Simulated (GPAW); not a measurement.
# SnO2 (Cassiterite): changed settings of a GW run in GPAW

What do changed inputs do to GW on SnO2 (Cassiterite)?

Main program and level: GPAW 26.7.0; PBE and many-body steps on it, plane waves.

### Step 1. Starting point

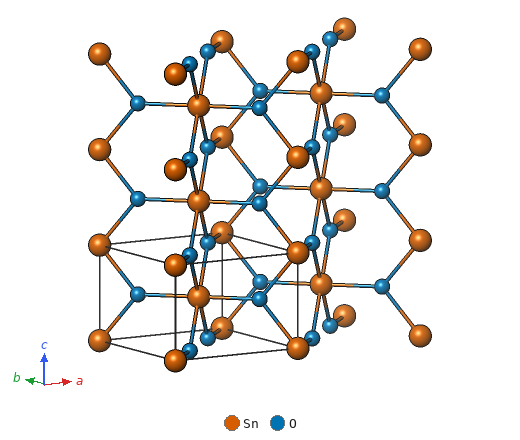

Start, viewed from a free direction; tin orange, oxygen blue. 2×1×3 cells are drawn. Some periodic images of atoms are drawn too.

Coordinates:

```
Sn O
1.0
     4.73800    0.00000    0.00000
     0.00000    4.73800    0.00000
     0.00000    0.00000    3.18650
Sn O
2 4
Cartesian
  0.0000 0.0000 0.0000
  2.3690 2.3690 1.5933
  1.4550 1.4550 0.0000
  0.9140 3.8240 1.5933
  3.2830 3.2830 0.0000
  3.8240 0.9140 1.5933
```

The cell and positions come from the Crystallography Open Database and are kept as given unless a step says otherwise.

### Step 2. Base

This step: GPAW 26.7.0; G0W0 on PBE, plane waves, PAW.

Now the one-shot GW correction: screening in the RPA, then the self-energy of the levels asked for.

Contents of run.py:

```python
import json
import numpy as np
from gpaw.mpi import world
from gpaw.response.g0w0 import G0W0

gw = G0W0('full.gpw',
    filename='gw',
    kpts=[0],
    bands=(24, 28),
    ecut=60,
    nbands=75,
    integrate_gamma='WS',
    ppa=True)
gw.calculate()
res = {mode: {k: v for k, v in r.items() if k != 'sigma_eskwn'}
       for mode, r in gw.all_results.items()}

if world.rank == 0:
    with open('result.json', 'w') as f:
        json.dump(res, f, default=lambda x: x.tolist())
```

Command:

```sh
$ mpirun -n 8 gpaw python run.py
```

Numbers of over 12 decimals in the logs are rounded to 6 here.

What it wrote:

```text
Using integrator: PointIntegrator
FrequencyGridDescriptor(from 0.000+0.000j to 0.000+27.211j eV, 2 points)
Nonperiodic BCs:  [False False False]
Using integrator: PointIntegrator
FrequencyGridDescriptor(from 0.000+0.000j to 0.000+27.211j eV, 2 points)
Nonperiodic BCs:  [False False False]
  ___  _ _ _
 |   || | | |
 | | || | | |
 |__ ||_____|
 |___|

BZ k-points: Symmetries present (total): 8

  [... matrices ...]
96 k-points: 4 x 4 x 6 Monkhorst-Pack grid + [1/8,1/8,1/12]
28 k-points in the irreducible part of the Brillouin zone
       k-points in crystal coordinates                weights
   0:     0.00000000    0.00000000    0.00000000          1/96
   1:     0.00000000    0.00000000    0.16666667          2/96
   2:     0.00000000    0.00000000    0.33333333          2/96
   3:     0.00000000    0.00000000    0.50000000          1/96
   4:     0.25000000   -0.25000000    0.00000000          2/96
   5:     0.25000000   -0.25000000    0.16666667          4/96
   6:     0.25000000   -0.25000000    0.33333333          4/96
   7:     0.25000000   -0.25000000    0.50000000          2/96
   8:     0.25000000    0.00000000    0.00000000          4/96
   9:     0.25000000    0.00000000    0.16666667          8/96
          ...
  27:     0.50000000    0.50000000    0.50000000          1/96

Distributing spins, k-points and bands (1 x 1 x 4) over 8 processes
Number of blocks: 1

Quasi particle states:
k-points (IBZ indices): [0]
Band range: (24, 28)
  [... matrices ...]
Computational parameters:
Plane wave cut-off: 60 eV
Number of bands: 75
Coulomb cutoff: None
Broadening: 0.1 eV

fxc modes: GW
Kernel: RPA
Using Godby-Needs plasmon-pole approximation:
  Fitting energy: i*E0, E0 = 1.000 Hartree
Summing all q:

Calculating screened Coulomb potential
No Coulomb truncation
FrequencyGridDescriptor(from 0.000+0.000j to 0.000+27.211j eV, 2 points)
Removing empty qpoint cache files...

Calculating chi0 body with:
    Ground state adapter containing:
    Number of spins: 1
    Number of kpoints: 96
    Number of irreducible kpoints: 28
    Number of completely occupied states: 26
    Number of partially occupied states: 26
    Occupied states memory: 5.784302 M / cpu

    Linear response parametrization:
    q_c: [0.0, 0.0, 1.3877787807814457e-17]
    Number of frequency points: 2
    Planewave cutoff: 60.0
    Number of bands: 75
    Number of planewaves: 69
    Broadening (eta): 1e-06
    comm.size: 8
    kncomm.size: 8
    blockcomm.size: 1

    Memory estimate of potentially large arrays:
        chi0_wGG: 0.145294 M / cpu
Integrating chi0 body.

Symmetries of q_c:
    Direct symmetries (Uq -> q): 8
    Indirect symmetries (TUq -> q): 0
In total 8 allowed symmetries.

  [... matrices ...]
28 groups of equivalent kpoints. 70.833333% reduction.

Integral kind: response function
Integrating chi0 head and wings.

Symmetries of q_c:
    Direct symmetries (Uq -> q): 8
    Indirect symmetries (TUq -> q): 0
In total 8 allowed symmetries.

  [... matrices ...]
28 groups of equivalent kpoints. 70.833333% reduction.

Integral kind: response function wings

Calculating chi0 body with:
    Ground state adapter containing:
    Number of spins: 1
    Number of kpoints: 96
    Number of irreducible kpoints: 28
    Number of completely occupied states: 26
    Number of partially occupied states: 26
    Occupied states memory: 5.784302 M / cpu

[... the further q-points ...]

Results:
f:      Occupation numbers
eps:     KS-eigenvalues [eV]
vxc:     KS vxc [eV]
exx:     Exact exchange [eV]
sigma:   Self-energies [eV]
dsigma:  Self-energy derivatives
Z:       Renormalization factors
qp:      QP-energies [eV]

k-point 0 (0): (0.000, 0.000, 0.000)                GW
band       f     eps     vxc     exx   sigma  dsigma       Z      qp
                                                                   GW
  24   1.000   5.303 -20.766 -26.379   5.160  -0.274   0.785   4.947
  25   1.000   6.074 -21.162 -27.153   5.459  -0.275   0.784   5.657
  26   0.000   7.386 -18.524 -14.483  -2.492  -0.181   0.847   8.698
  27   0.000  12.259 -17.797 -12.104  -3.399  -0.199   0.834  14.173
```

Elapsed: 62 s, on 8 MPI ranks of Arm Neoverse V2, shared host; peak memory 2.5 GiB; 8.2 min of CPU time.

Numbers from this step:

```
G0W0 gap on the points computed              : 3.041 eV
least direct G0W0 gap on the computed points : 3.041 eV
Z at the valence top                         : 0.7843
Z at the conduction bottom                   : 0.8469
starting gap on the mesh                     : 1.311 eV
k of the valence top                         : 0, 0, 0
k of the conduction bottom                   : 0, 0, 0
```

The gap on the mesh goes from 1.31 eV to 3.04 eV, a correction of +1.73 eV.

### Step 3. Fit frequency of the plasmon pole

Changes to run.py since step 2:

```diff
@@ -9,6 +9,7 @@
     bands=(24, 28),
-    ecut=60,
-    nbands=75,
+    ecut=80,
+    nbands=116,
     integrate_gamma='WS',
-    ppa=True)
+    ppa=True,
+    E0=10.0)
 gw.calculate()
```

Command:

```sh
$ mpirun -n 8 gpaw python run.py
```

What it wrote:

```text
Using integrator: PointIntegrator
FrequencyGridDescriptor(from 0.000+0.000j to 0.000+10.000j eV, 2 points)
Nonperiodic BCs:  [False False False]
Using integrator: PointIntegrator
FrequencyGridDescriptor(from 0.000+0.000j to 0.000+10.000j eV, 2 points)
Nonperiodic BCs:  [False False False]
  ___  _ _ _
 |   || | | |
 | | || | | |
 |__ ||_____|
 |___|

BZ k-points: Symmetries present (total): 8

  [... matrices ...]
96 k-points: 4 x 4 x 6 Monkhorst-Pack grid + [1/8,1/8,1/12]
28 k-points in the irreducible part of the Brillouin zone
       k-points in crystal coordinates                weights
   0:     0.00000000    0.00000000    0.00000000          1/96
   1:     0.00000000    0.00000000    0.16666667          2/96
   2:     0.00000000    0.00000000    0.33333333          2/96
[...]
9:     0.25000000    0.00000000    0.16666667          8/96
          ...
  27:     0.50000000    0.50000000    0.50000000          1/96

Distributing spins, k-points and bands (1 x 1 x 4) over 8 processes
Number of blocks: 1

Quasi particle states:
k-points (IBZ indices): [0]
Band range: (24, 28)
  [... matrices ...]
Computational parameters:
Plane wave cut-off: 80 eV
Number of bands: 116
Coulomb cutoff: None
Broadening: 0.1 eV

fxc modes: GW
Kernel: RPA
Using Godby-Needs plasmon-pole approximation:
  Fitting energy: i*E0, E0 = 0.367 Hartree
Summing all q:

Calculating screened Coulomb potential
No Coulomb truncation
FrequencyGridDescriptor(from 0.000+0.000j to 0.000+10.000j eV, 2 points)
Removing empty qpoint cache files...

Calculating chi0 body with:
    Ground state adapter containing:
    Number of spins: 1
    Number of kpoints: 96
    Number of irreducible kpoints: 28
    Number of completely occupied states: 26
    Number of partially occupied states: 26
    Occupied states memory: 5.784302 M / cpu

    Linear response parametrization:
    q_c: [0.0, 0.0, 1.3877787807814457e-17]
    Number of frequency points: 2
    Planewave cutoff: 80.0
    Number of bands: 116
    Number of planewaves: 113
    Broadening (eta): 1e-06
    comm.size: 8
    kncomm.size: 8
    blockcomm.size: 1

    Memory estimate of potentially large arrays:
        chi0_wGG: 0.389679 M / cpu
Integrating chi0 body.

Symmetries of q_c:
    Direct symmetries (Uq -> q): 8
    Indirect symmetries (TUq -> q): 0
In total 8 allowed symmetries.

  [... matrices ...]
28 groups of equivalent kpoints. 70.833333% reduction.

Integral kind: response function
Integrating chi0 head and wings.

Symmetries of q_c:
    Direct symmetries (Uq -> q): 8
    Indirect symmetries (TUq -> q): 0
In total 8 allowed symmetries.

  [... matrices ...]
28 groups of equivalent kpoints. 70.833333% reduction.

Integral kind: response function wings

Calculating chi0 body with:
    Ground state adapter containing:
    Number of spins: 1
    Number of kpoints: 96
    Number of irreducible kpoints: 28
    Number of completely occupied states: 26
    Number of partially occupied states: 26
[... the further q-points ...]

Results:
f:      Occupation numbers
eps:     KS-eigenvalues [eV]
vxc:     KS vxc [eV]
exx:     Exact exchange [eV]
sigma:   Self-energies [eV]
dsigma:  Self-energy derivatives
Z:       Renormalization factors
qp:      QP-energies [eV]

k-point 0 (0): (0.000, 0.000, 0.000)                GW
band       f     eps     vxc     exx   sigma  dsigma       Z      qp
                                                                   GW
  24   1.000   5.303 -20.766 -26.379   5.067  -0.321   0.757   4.889
  25   1.000   6.074 -21.162 -27.153   5.367  -0.321   0.757   5.602
  26   0.000   7.386 -18.524 -14.483  -2.587  -0.213   0.825   8.584
  27   0.000  12.259 -17.797 -12.104  -3.640  -0.239   0.807  13.916
```

The job ended after 1.8 min (8 MPI ranks; peak memory 2.6 GiB; 14 min of CPU time).

This step gave:

```yaml
g0w0_gap_on_the_points_computed: 2.982 eV
least_direct_g0w0_gap_on_the_computed_points: 2.982 eV
z_at_the_valence_top: 0.7572
z_at_the_conduction_bottom: 0.8247
starting_gap_on_the_mesh: 1.311 eV
k_of_the_valence_top: 0, 0, 0
k_of_the_conduction_bottom: 0, 0, 0
```

Against G0W0 in GPAW (4×4×6 mesh, 75 bands, screening to 60 eV, Godby-Needs plasmon pole), the gap moves by −0.058 eV.

### Step 4. Response cutoff of 2 eV

Changes to run.py since step 3:

```diff
@@ -9,7 +9,6 @@
     bands=(24, 28),
-    ecut=80,
-    nbands=116,
+    ecut=2,
+    nbands=46,
     integrate_gamma='WS',
-    ppa=True,
-    E0=10.0)
+    ppa=True)
 gw.calculate()
```

Command:

```sh
$ mpirun -n 8 gpaw python run.py
```

What it wrote:

```text
Using integrator: PointIntegrator
FrequencyGridDescriptor(from 0.000+0.000j to 0.000+27.211j eV, 2 points)
Nonperiodic BCs:  [False False False]
Using integrator: PointIntegrator
FrequencyGridDescriptor(from 0.000+0.000j to 0.000+27.211j eV, 2 points)
Nonperiodic BCs:  [False False False]
  ___  _ _ _
 |   || | | |
 | | || | | |
 |__ ||_____|
 |___|

BZ k-points: Symmetries present (total): 8

  [... matrices ...]
96 k-points: 4 x 4 x 6 Monkhorst-Pack grid + [1/8,1/8,1/12]
28 k-points in the irreducible part of the Brillouin zone
       k-points in crystal coordinates                weights
   0:     0.00000000    0.00000000    0.00000000          1/96
   1:     0.00000000    0.00000000    0.16666667          2/96
   2:     0.00000000    0.00000000    0.33333333          2/96
[...]
9:     0.25000000    0.00000000    0.16666667          8/96
          ...
  27:     0.50000000    0.50000000    0.50000000          1/96

Distributing spins, k-points and bands (1 x 1 x 4) over 8 processes
Number of blocks: 1

Quasi particle states:
k-points (IBZ indices): [0]
Band range: (24, 28)
  [... matrices ...]
Computational parameters:
Plane wave cut-off: 2 eV
Number of bands: 46
Coulomb cutoff: None
Broadening: 0.1 eV

fxc modes: GW
Kernel: RPA
Using Godby-Needs plasmon-pole approximation:
  Fitting energy: i*E0, E0 = 1.000 Hartree
Summing all q:

Calculating screened Coulomb potential
No Coulomb truncation
FrequencyGridDescriptor(from 0.000+0.000j to 0.000+27.211j eV, 2 points)
Removing empty qpoint cache files...

Calculating chi0 body with:
    Ground state adapter containing:
    Number of spins: 1
    Number of kpoints: 96
    Number of irreducible kpoints: 28
    Number of completely occupied states: 26
    Number of partially occupied states: 26
    Occupied states memory: 5.784302 M / cpu

    Linear response parametrization:
    q_c: [0.0, 0.0, 1.3877787807814457e-17]
    Number of frequency points: 2
    Planewave cutoff: 2.0
    Number of bands: 46
    Number of planewaves: 1
    Broadening (eta): 1e-06
    comm.size: 8
    kncomm.size: 8
    blockcomm.size: 1

    Memory estimate of potentially large arrays:
        chi0_wGG: 3.0517578125e-05 M / cpu
Integrating chi0 body.

Symmetries of q_c:
    Direct symmetries (Uq -> q): 8
    Indirect symmetries (TUq -> q): 0
In total 8 allowed symmetries.

  [... matrices ...]
28 groups of equivalent kpoints. 70.833333% reduction.

Integral kind: response function
Integrating chi0 head and wings.

Symmetries of q_c:
    Direct symmetries (Uq -> q): 8
    Indirect symmetries (TUq -> q): 0
In total 8 allowed symmetries.

  [... matrices ...]
28 groups of equivalent kpoints. 70.833333% reduction.

Integral kind: response function wings

Calculating chi0 body with:
    Ground state adapter containing:
    Number of spins: 1
    Number of kpoints: 96
    Number of irreducible kpoints: 28
    Number of completely occupied states: 26
    Number of partially occupied states: 26
    Occupied states memory: 5.784302 M / cpu

    Linear response parametrization:
    q_c: [0.0, 0.0, 0.166667]
    Number of frequency points: 2
    Planewave cutoff: 2.0
    Number of bands: 46
    Number of planewaves: 1
    Broadening (eta): 1e-06
    comm.size: 8
    kncomm.size: 8
    blockcomm.size: 1

    Memory estimate of potentially large arrays:
        chi0_wGG: 3.0517578125e-05 M / cpu
Integrating chi0 body.

Symmetries of q_c:
    Direct symmetries (Uq -> q): 4
    Indirect symmetries (TUq -> q): 0
In total 4 allowed symmetries.

  [... matrices ...]
42 groups of equivalent kpoints. 56.25% reduction.

Integral kind: response function

[... 2 further calls ...]

--- the script ended with ---
ValueError: zero-size array to reduction operation maximum which has no identity
```

Wall time 15 s (8 MPI ranks); peak memory 2.3 GiB.

The run stopped with an error after 15 s.

The program's words: ValueError: zero-size array to reduction operation maximum which has no identity

The fault put into this input: response cutoff of 2 eV.

### Step 5. Side by side

Times are wall times on 8 MPI ranks of Arm Neoverse V2, shared host, good to a factor of about two.

```tsv
run	mesh	bands	screening cutoff (eV)	DFT gap (eV)	gap on the mesh (eV)	direct (eV)	time
base	4×4×6	75	60	1.311	3.041	3.041	62 s
fit frequency of the plasmon pole	4×4×6	116	80	1.311	2.982	2.982	1.8 min
```

### Step 6. Summary of results

| Item | Value |
| --- | --- |
| base | 3.041 eV |
| fit frequency of the plasmon pole | 2.982 eV |
| known limits | not at the basis limit; no spin-orbit coupling |

In words: Fit frequency of the plasmon pole: −0.058 eV against base (keys changed: ecut_chi, nbands and E0; the shift is their joint effect). Bands and cutoff are finite, so the gap is not at the basis limit. The miss can reach some tenths of an eV and take either sign; the mesh is an error of its own. These stock PAW sets were not made for GW. In the G0W0 runs levels were corrected at 1 k point alone, so a gap called «on the mesh» is the least over those, and an edge elsewhere would be missed. The many-body steps are scalar-relativistic: spin-orbit coupling is not in them.

[Paths, hosts, dates, memory and timing lines, banners, echoed tables and standing remarks are left out of the program output.]

[Logs are printed without paths, hosts, clocks, repeated set-up lines and the standing remarks that a program may print on its own settings, such as how far it seeks lower states.]

[Runs of the session that timed out or met a known fault of the program may be left out.]

[Hosts, paths, dates, database ids (printed as entryN), source tags and the programs' standing remarks are cut or masked in the printed files.]
